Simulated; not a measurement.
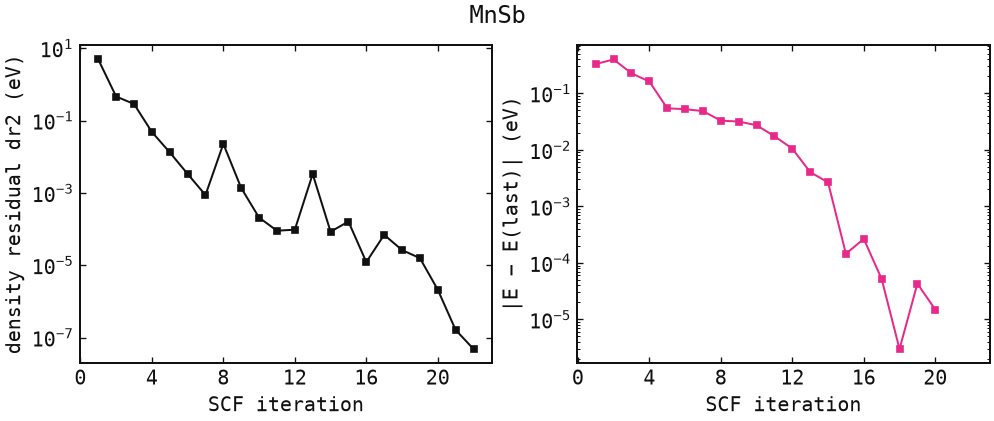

The plot shows the SCF iterations of a calculation: density residual dr2, distance of the Harris–Foulkes energy from its last value. Energy differences below 3 × 10⁻⁶ eV aren't drawn.

Program: an electronic-structure code.

```
crystal:
  lattice:
    - [4.11999798, 0.0, 0.0]
    - [-2.05999899, 3.56802291, 0.0]
    - [0.0, 0.0, 5.795]
  atoms:
    - { symbol: Sb, position: [0.3333333, 0.6666667, 0.25] }
    - { symbol: Sb, position: [0.6666667, 0.3333333, 0.75] }
    - { symbol: Mn, position: [0.0, 0.0, 0.0], spin: 4.5, spin_axis: [0.0, 0.0, 4.5] }
    - { symbol: Mn, position: [0.0, 0.0, 0.5], spin: 4.5, spin_axis: [3.897, 0.0, 2.25] }
hamiltonian:
  xc: pbe
  pseudopotentials: { kind: paw }
  noncollinear_xc: locally_collinear
basis:
  ecutwfc: 420
kpoints:
  mp_grid: { grid: [5, 5, 3] }
scf:
  occupations: { method: fermi_dirac, width: 0.1 }
  lower_state_search: "off"
  max_iter: 150
output:
  forces: true
  stress: true
magnetization:
  noncollinear: true
```

Command:
```bash
dft run input.yaml --threads 4 --pin off --max-ram 9216MiB --backend cpu --events-out ev --progress --plain --runs-dir out
```

**How did this run end?**

Converged, in 22 iterations. The residual falls unevenly and jumps up by a factor of two or more 3 times on the way down, most sharply at step 13 (by a factor of about 30). The program keeps the magnetisation out of the quasi-Newton mixer until iteration 6 and then restarts the mixer with it.

**What is the residual at the start and at the end?**

It starts near 5 and ends near 5 × 10⁻⁸ eV.

Timing: the run behind this (4 atoms in its input) needed 12 s (wall time) on 4 threads of Arm Neoverse V2, with a peak memory of 0.66 GiB. The host was shared, so the time is rough. The program was a development build.
